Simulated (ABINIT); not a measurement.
# Electron bands of Li₃ClO

Li₃ClO in the cubic space group Pm3̄m, a = 3.908 Å. The bands below were computed with PBEsol in ABINIT (a plane-wave cutoff of 980 eV). Dots are the computed points. Zero is the top of the valence band.

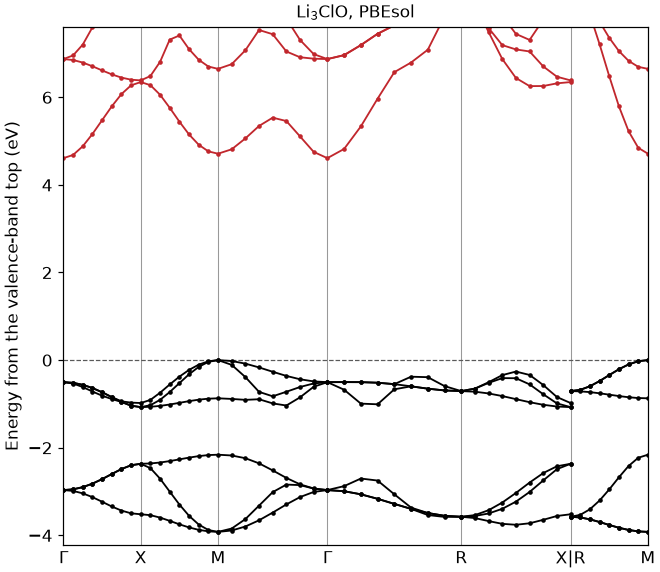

**Where on the path does the valence band peak?** At M.

**Where does the lowest empty state lie?** At Γ.

**Is the gap on this path direct, and how large is it?** Indirect, 4.61 eV; the smallest vertical gap is 4.71 eV.

PBEsol as a rule gives too small a gap, so the measured one is probably larger.

Wall times in the study that this comes from, which may hold more runs than are used here (ABINIT, PBEsol, Li3ClO, 5 atoms, cutoff 36 Ha), all on 4 MPI ranks of Intel Xeon Platinum 8259CL at 2.50GHz (Skylake/Cascade Lake), shared host:

| run | k-mesh | wall time |
| --- | --- | --- |
| SCF | 6×6×6 | 28 s |
| bands | – | 34 s |

Each time is that of one step. Some steps read the files of earlier runs, which need not all be listed here.
